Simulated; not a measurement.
# Relaxation around an N interstitial in Al₃GaN₄

An N interstitial in Al₃GaN₄, a crystal with space group Pm: charge state −3, in a supercell of 97 atoms whose total spin moment was set to 2 μB. The atoms were relaxed with PBEsol.

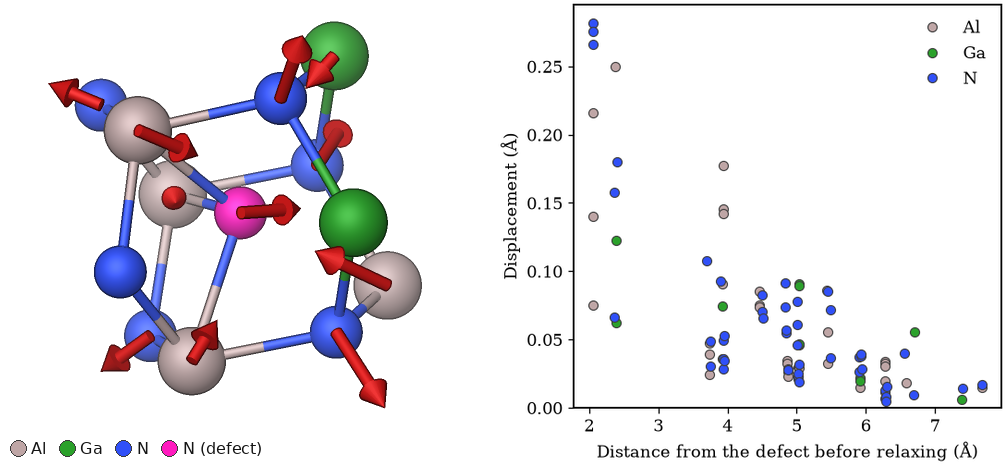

Left: the surroundings of the defect before relaxing, with arrows 5 times as long as the displacements. Right: how far each other atom moves.

The nearest neighbours of the N atom are three N and three Al. Some of them move toward it and others away: N from 2.05–2.06 Å to 2.11–2.40 Å; Al from 2.05–2.06 Å to 1.93–2.03 Å. One Al and two Ga from farther out come as near as that, 1.95–2.37 Å away. N itself leaves the site's centre by 0.22 Å. The largest displacement of another atom is 0.28 Å; beyond 4.7 Å, half the shortest distance between a defect and its periodic image, no atom moves by more than 0.10 Å.

Cost of the run (relaxation of atoms, PBEsol, spin-polarised, Al36Ga12N49, 97 atoms, charge -3, k-mesh 1×1×1, cutoff 420 eV): 5.1 min of wall time on 8 threads of Arm Neoverse V1, shared host.
